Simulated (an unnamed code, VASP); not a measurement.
## TaS2: VASP beside the unnamed code

Wanted: the spread between two codes on one cell, functional and k mesh. The cell comes out of the VASP series on this material, whose earlier steps may have relaxed, scaled or displaced it; both programs get it as it stands.

Main program and level: unnamed code; plane waves, with VASP 6.6.1 beside it; band structure at HSE06.

## (1) Set-up

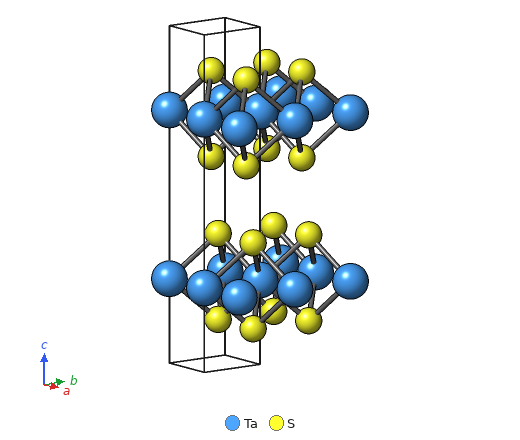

Start, viewed slightly off an axis; tantalum blue, sulfur yellow. 2×2×1 cells are drawn. Bonds to atoms that aren't drawn are left out. Some periodic images of atoms are drawn too.

## (2) the unnamed code: band structure, HSE06

The unnamed code runs on its default PAW (the set named soft_2) files.

Levels along a path test the potential and the projectors away from the mesh points.

input.yaml

```yaml
crystal:
  lattice:
    - [3.2957885858, 0.0, 0.0]
    - [-1.6478942929, 2.8542366408, 0.0]
    - [0.0, 0.0, 12.2546584145]
  atoms:
    - { symbol: Ta, position: [0.0, 0.0, 0.25] }
    - { symbol: Ta, position: [0.0, 0.0, 0.75] }
    - { symbol: S, position: [0.3333333333, 0.6666666667, 0.1228084195] }
    - { symbol: S, position: [0.6666666667, 0.3333333333, 0.6228084195] }
    - { symbol: S, position: [0.3333333333, 0.6666666667, 0.3771915805] }
    - { symbol: S, position: [0.6666666667, 0.3333333333, 0.8771915805] }
hamiltonian:
  xc: { exchange: pbe, correlation: pbe, exx: { coeff: 0.25, omega: 0.2 } }
  pseudopotentials: { kind: paw }
kpoints:
  mp_grid: { grid: [5, 5, 2] }
  band_path:
    path:
      - [0.0, 0.0, 0.0]
      - [0.4, 0.0, 0.0]
      - [0.4, 0.2, 0.0]
      - [0.2, 0.2, 0.0]
      - [0.0, 0.0, 0.1]
      - [0.0, 0.0, 0.5]
      - [0.4, 0.0, 0.5]
      - [0.4, 0.2, 0.5]
      - [0.2, 0.2, 0.5]
      - [0.5, 0.0, 0.4]
      - [0.33333, 0.33333, 0.0]
      - [0.33333, 0.33333, 0.5]
    npoints: 1
scf:
  occupations: { method: gaussian, width: 0.05 }
  n_extra_bands: 9
output:
  forces: true
  stress: true
  eigenvalues: true
```

Launch:

```bash
$ dft run input.yaml --threads 4 --pin off --max-ram 9216MiB --backend cpu --events-out ev --progress --plain --runs-dir out
```

Numbers of over 12 decimals in the logs are rounded to 6 here.

Output:

```text
Warning: output.stress: scf.convergence.dr2_threshold = 1e-7 eV (the SCF's general default) is looser than the 6e-10 eV advised for a printed stress (1e-10 eV for each atom of the cell: 6). What an SCF threshold leaves in a stress goes as its square root, and in the free energy as the threshold itself, and one threshold admits the most on a small cell: [figures from the program's tests cut] Set scf.convergence.dr2_threshold to 6e-10 eV or tighter. The threshold is an SCF's pass mark: one that does not reach it within its budget of iterations ends unconverged, or closes short of it on a stop that the run arms, and scf.convergence.dr2_threshold's page says what that costs each kind of run
Warning: output.stress: scf.exx.energy_threshold = 1e-6 eV is looser than the 6e-8 eV advised for a stress under a hybrid functional (1e-8 eV for each atom of the cell: 6). Every SCF of the exchange loop can meet its threshold on dr2 while the loop round them stops early: no threshold on dr2 bounds what that leaves in the stress. Set scf.exx.energy_threshold to 6e-8 eV or tighter. The threshold is the loop's pass mark: a loop that does not reach it within its budget of cycles ends unconverged, and scf.exx.energy_threshold's page has the law
scf.n_extra_bands = 9 over 25 filled bands (N_el = 50.0): the run solves 34 bands
Engine: dft, aarch64-unknown-linux-gnu
Pseudopotentials: kind: paw
Pseudopotential: Ta, paw, valence charge 13, recommended cutoff 420 eV (normal), Ta.paw
Pseudopotential: S, paw, valence charge 6, recommended cutoff 420 eV (normal), S.paw
Functional definition: unnamed
  parameter a_1 = 0.25
  parameter omega_1 = 0.2/angstrom
  exchange = pbe_x + (-a_1)*pbe_x_sr(omega_1) + a_1*exact_x_sr(omega_1)
  correlation = pbe_c
Crystal: 6 atoms, lattice volume = 115.279 Å³
Basis set: ecut = 420 eV, 2321 PW (Γ), exchange–correlation on 48×48×180 points (8 copies of the dense FFT grid, shifted against one another)
Bands: 34, of which v1, the nominal top of the filled ones, is band 25 counted from 1 (24 counted from 0)
Symmetry: 24 space group operations
Space group: P63/mmc (ITA 194), of the structure as read, at distance tolerance 4.9e-5 Å
k-points: 10 of 50
Non-local potential: Ta, projectors of the file, l = 0: 3, l = 1: 2, l = 2: 2, l = 3: 1
Non-local potential: S, projectors of the file, l = 0: 2, l = 1: 2, l = 2: 2
PAW form: soft (Blöchl's): semilocal exchange-correlation on the pseudo side does not see the compensation charge
PAW frozen core: Ta, regenerated for the run's functional, and the local potential with it (the file was generated under x = pbe(κ = 0.804, μ = 0.219515), c = pbe(β = 0.066725))
PAW frozen core: S, regenerated for the run's functional, and the local potential with it (the file was generated under x = pbe(κ = 0.804, μ = 0.219515), c = pbe(β = 0.066725))
PAW one-centre angular grid: Ta, 590 points (default); XC on 64 Gauss nodes
PAW one-centre angular grid: S, 110 points (default); XC on 64 Gauss nodes
Initial density: superposition of atomic densities (neutral atoms: chi_scale 0, normalization atom), corrected by the library's trained network
Initial wavefunctions: pseudopotential atomic-orbital guess
Functional: x = pbe(κ = 0.804, μ = 0.219515), c = pbe(β = 0.066725), warm-up for x = pbe(κ = 0.804, μ = 0.219515) + 0.25 (exact − pbe) at short range (hse, ω = 0.2 Å⁻¹), c = pbe(β = 0.066725)
SCF iter   1: F=—  HF=-23479.064969 eV  |F-HF|=—  |Δ(HF+E_count)|=         —  Δρ=5.19e-3  dr2=3.87e-2  ethr=1.77e-3  ⟨swp⟩=5.5  Hψ=1425  notcnv=0
preconditioner: auto → none  [insulator: Δε(μ)=0.246 eV  Ē_g=8.948 eV  σ=0.050 eV  W_gap=0.70  n_scr=26 (ndim 8)  ℏωp=20.2 eV  f_vac=0.012  D(μ)=2.89/eV (n_scr^D=8)]
SCF iter   2: F=—  HF=-23479.072700 eV  |F-HF|=—  |Δ(HF+E_count)|=   7.73e-3  Δρ=4.28e-3  dr2=6.74e-2  ethr=7.74e-5  ⟨swp⟩=3.8  Hψ=999  notcnv=0
SCF iter   3: F=—  HF=-23479.063430 eV  |F-HF|=—  |Δ(HF+E_count)|=   9.27e-3  Δρ=1.67e-3  dr2=5.95e-3  ethr=7.74e-5  ⟨swp⟩=3.5  Hψ=882  notcnv=0  defer=1
iter 4 solved again at ethr=5.79e-7 eV; its pass at ethr=1.19e-5 eV (dr2=2.90e-4 eV) is discarded
SCF iter   4: F=—  HF=-23479.063948 eV  |F-HF|=—  |Δ(HF+E_count)|=   5.18e-4  Δρ=6.89e-4  dr2=2.49e-4  ethr=5.79e-7  ⟨swp⟩=3.0  Hψ=1265  notcnv=0
eigensolver tolerance schedule: the retry pair's looser diagonalisation over-reported the residual by 0.16 of it (diagonalisation noise at 0.17 of the residual, at the tolerance the schedule requests for it); recorded, not acted on — ethr = c·dr2/N_el stays at c = 1.0e-1
SCF iter   5: F=—  HF=-23479.064412 eV  |F-HF|=—  |Δ(HF+E_count)|=   4.64e-4  Δρ=1.48e-4  dr2=6.68e-6  ethr=4.98e-7  ⟨swp⟩=3.0  Hψ=703  notcnv=0
SCF iter   6: F=—  HF=-23479.064439 eV  |F-HF|=—  |Δ(HF+E_count)|=   2.67e-5  Δρ=1.15e-5  dr2=1.01e-7  ethr=1.34e-8  ⟨swp⟩=3.0  Hψ=760  notcnv=0
SCF iter   7: F=—  HF=-23479.064439 eV  |F-HF|=—  |Δ(HF+E_count)|=   1.63e-7  Δρ=2.17e-6  dr2=1.21e-8  ethr=2.03e-10  ⟨swp⟩=3.7  Hψ=814  notcnv=0
SCF iter   8: F=-23479.064439 eV  HF=-23479.064439 eV  |F-HF|=1.13e-10  |Δ(HF+E_count)|=   2.82e-9  Δρ=2.73e-7  dr2=7.54e-11  ethr=2.42e-11  ⟨swp⟩=3.0  Hψ=682  notcnv=0
SCF 1 converged in 8 iterations: F = -23479.064439 eV  dr2 = 7.54e-11
  greatest PAW one-centre occupation: 0.998 electrons in one spin orbital (limit 2), on the Ta atom at site 1 (counted from 0), in its partial waves of l = 0
Initial density: handed on by an earlier stage of this run
Initial wavefunctions: those handed on with the density
Functional: x = pbe(κ = 0.804, μ = 0.219515) + 0.25 (exact − pbe) at short range (hse, ω = 0.2 Å⁻¹), c = pbe(β = 0.066725)
Exchange kernel: α = 0.2500, screened, ω = 0.2000 Å⁻¹, Wigner–Seitz truncation, v(0) = 1118.1494 eV·Å³, q-mesh 5×5×2, nearest image of the exchange supercell L = 16.48 Å, pair-density grid 15×15×54, without the augmentation charges, whose exchange is taken in its separable form by FFT convolution over the k-point mesh (sized by the pseudopotential files, 20×20×90 at the most), smooth part of the exact exchange by density-matrix convolution
Frozen-core exchange: fock
iter 1 solved again at ethr=2.40e-4 eV; its pass at ethr=1.00e-1 eV (dr2=1.20e-1 eV) is discarded
[...]
preconditioner: auto → none  [insulator: Δε(μ)=0.350 eV  Ē_g=10.432 eV  σ=0.050 eV  W_gap=0.76  n_scr=26 (ndim 8)  ℏωp=20.2 eV  f_vac=0.014  D(μ)=3.26/eV (n_scr^D=26)]
SCF iter   2: F=—  HF=-23482.581062 eV  |F-HF|=—  |Δ(HF+E_count)|=   1.57e-2  Δρ=5.98e-3  dr2=1.57e-1  ethr=2.40e-4  ⟨swp⟩=3.8  Hψ=949  notcnv=0
SCF iter   3: F=—  HF=-23482.544116 eV  |F-HF|=—  |Δ(HF+E_count)|=   3.69e-2  Δρ=2.06e-3  dr2=4.36e-3  ethr=2.40e-4  ⟨swp⟩=3.2  Hψ=850  notcnv=0
SCF iter   4: F=—  HF=-23482.543017 eV  |F-HF|=—  |Δ(HF+E_count)|=   1.10e-3  Δρ=4.77e-4  dr2=1.76e-4  ethr=7.89e-6  ⟨swp⟩=3.0  Hψ=774  notcnv=0
SCF iter   5: F=—  HF=-23482.543086 eV  |F-HF|=—  |Δ(HF+E_count)|=   6.87e-5  Δρ=1.63e-4  dr2=2.47e-5  ethr=2.48e-7  ⟨swp⟩=3.0  Hψ=750  notcnv=0
SCF iter   6: F=-23482.543107 eV  HF=-23482.543107 eV  |F-HF|=6.34e-7  |Δ(HF+E_count)|=   2.12e-5  Δρ=2.93e-5  dr2=2.01e-6  ethr=2.65e-8  ⟨swp⟩=3.6  Hψ=920  notcnv=0
SCF 2 stopped early in 6 iterations: F = -23482.543107 eV  dr2 = 2.01e-6
  Residual-converged pass: ⟨swp⟩=4.0  Hψ=961  notcnv=0  max |occ|·‖R‖ = 6.0e-6 eV (tolerance 6.7e-6 eV)  dr2=2.01e-6  dr2_onsite=1.60e-8  max |Δocc| = 3.5e-9
  greatest PAW one-centre occupation: 0.997 electrons in one spin orbital (limit 2), on the Ta atom at site 1 (counted from 0), in its partial waves of l = 0
hybrid outer 1: dexx = +1.542e-2 eV, tail = 2.00e-5 eV
Exchange kernel: α = 0.2500, screened, ω = 0.2000 Å⁻¹, Wigner–Seitz truncation, v(0) = 1118.1494 eV·Å³, q-mesh 5×5×2, nearest image of the exchange supercell L = 16.48 Å, pair-density grid 15×15×54, without the augmentation charges, whose exchange is taken in its separable form by FFT convolution over the k-point mesh (sized by the pseudopotential files, 20×20×90 at the most), smooth part of the exact exchange by density-matrix convolution
Frozen-core exchange: fock
SCF iter   1: F=—  HF=-23482.542967 eV  |F-HF|=—  |Δ(HF+E_count)|=         —  Δρ=6.83e-5  dr2=2.31e-6  ethr=2.00e-7  ⟨swp⟩=4.4  Hψ=918  notcnv=0
preconditioner: auto → none  [insulator: Δε(μ)=0.361 eV  Ē_g=10.347 eV  σ=0.050 eV  W_gap=0.76  n_scr=26 (ndim 8)  ℏωp=20.2 eV  f_vac=0.014  D(μ)=3.25/eV (n_scr^D=14)]
SCF iter   2: F=—  HF=-23482.542967 eV  |F-HF|=—  |Δ(HF+E_count)|=   3.60e-8  Δρ=3.42e-5  dr2=6.94e-7  ethr=4.36e-9  ⟨swp⟩=3.0  Hψ=707  notcnv=0
SCF iter   3: F=—  HF=-23482.542967 eV  |F-HF|=—  |Δ(HF+E_count)|=   4.95e-8  Δρ=1.53e-5  dr2=9.62e-7  ethr=1.35e-9  ⟨swp⟩=3.1  Hψ=786  notcnv=0
SCF iter   4: F=—  HF=-23482.542967 eV  |F-HF|=—  |Δ(HF+E_count)|=   2.35e-7  Δρ=3.63e-6  dr2=1.59e-8  ethr=1.35e-9  ⟨swp⟩=3.0  Hψ=673  notcnv=0
SCF iter   5: F=-23482.542967 eV  HF=-23482.542967 eV  |F-HF|=3.09e-10  |Δ(HF+E_count)|=   4.09e-9  Δρ=9.29e-7  dr2=6.93e-10  ethr=2.99e-11  ⟨swp⟩=3.3  Hψ=843  notcnv=0
SCF 3 converged in 5 iterations: F = -23482.542967 eV  dr2 = 6.93e-10
  Residual-converged pass: ⟨swp⟩=3.9  Hψ=918  notcnv=0  max |occ|·‖R‖ = 2.6e-7 eV (tolerance 2.7e-7 eV)  dr2=7.06e-10  dr2_onsite=3.13e-11  max |Δocc| = 4.2e-12
hybrid outer 2: dexx = +1.221e-6 eV, tail = 1.11e-8 eV, Δε = 1.75e-3 eV (about 3.99e-5 eV left of the loop's levels), ΔF = 6.46e-4 eV/Å (tail 1.87e-4)
NSCF: frozen V_eff on 12 k-points
hybrid SCF converged: 2 outer / 11 inner (+8 warm-up), last move |dexx| = 1.22e-6 eV, tail = 1.11e-8 eV
Stability not checked: this state was not tested for a lower state beside it, because the functional holds exact exchange (a hybrid, or Hartree-Fock), whose exchange loop this test does not read (fock_operator; see scf.lower_state_search)
Free energy (F): -23482.542967 eV
Frozen-core exchange: fock
Harris-Foulkes:  -23482.542967 eV  (|F-HF|=3.09e-10)
Internal energy: -23482.538916 eV  (E = F + TS)
E sigma→0 (E₀):  -23482.540942 eV
Entropy (-TS):   -0.004051 eV (-0.675 meV/atom)
Fermi energy:    9.846342 eV
--- Per-component energies (eV) ---
  E_band       = -459.610718
  E_kinetic    = 1158.149005
  E_local      = -2899.867178  (includes V_loc(G=0)·N_el)
  E_nonlocal   = 146.350132
  E_hartree    = 1110.659108
  E_xc         = -661.085980
  E_vxc        = -606.539689  (∫ρ·V_xc dr)
  E_exx        = -118.114892  (= α·E_x^exact, valence–valence)
  E_paw        = -19244.142898  (= ΣΔE_a)
  E_vpaw       = -242.792436  (= ΣTr[D̂ρ^β])
  E_aug_tail   = 0.000329  (compensation charges beyond the density's cutoff)
  E_ewald      = -2967.407186
  E_core_change = -7.079354  (= ΣΔE_core)
  E_smearing   = -0.004051  (= −TS)
  E_closure    = -0.000001  (closes the sum)
  Σ components = -23482.542967   (vs F -23482.542967, Δ=-3.64e-12)
--- Forces (eV/Å), atoms counted from 1 ---
  atom   1  Ta     0.00000000    -0.00000000     0.00000000
  atom   2  Ta    -0.00000000     0.00000000    -0.00000000
  atom   3  S     -0.00000000    -0.00000000     0.21185664
  atom   4  S     -0.00000000     0.00000000     0.21185664
  atom   5  S     -0.00000000    -0.00000000    -0.21185664
  atom   6  S      0.00000000     0.00000000    -0.21185664
  max |Σ_I F_I| component: 8.33e-17 eV/Å
--- Stress (GPa, compression-positive) ---
        2.259964       0.000000      -0.000000
        0.000000       2.259964       0.000000
       -0.000000       0.000000       0.164142
  P = ⅓ Tr σ = 1.5614 GPa (15.614 kbar)
--- Band table (eV; the first three rows and the last of 10) ---
  k-point 0: bands = [... 21 lower, 7.8379, 7.8379, 8.7895, 10.4842, 11.6664, 13.3406, 13.3406, 13.5204, ... 5 higher]
  k-point 1: bands = [... 21 lower, 7.8205, 7.8205, 7.8205, 11.2640, 11.2640, 13.3915, 13.3915, 13.3915, ... 5 higher]
  k-point 2: bands = [... 21 lower, 7.0794, 7.4169, 8.6289, 9.8931, 10.2380, 12.8097, 13.2007, 13.4529, ... 5 higher]
  k-point 9: bands = [... 21 lower, 6.0171, 7.2741, 7.2741, 9.9972, 9.9972, 13.2498, 13.2498, 14.4559, ... 5 higher]
```

Wall time 60 s (4 threads of Arm Neoverse V2, shared host); peak memory 1.5 GiB.

(Continued in part 2 of 2.)

[Lines on the potential files, build, host, timing and source positions are cut from VASP's logs without a mark.]

[Logs are printed without paths, hosts, clocks, repeated set-up lines and the standing remarks that a program may print on its own settings, such as how far it seeks lower states.]

[Hosts, paths, dates, database ids (printed as entryN), source tags and the programs' standing remarks are cut or masked in the printed files.]
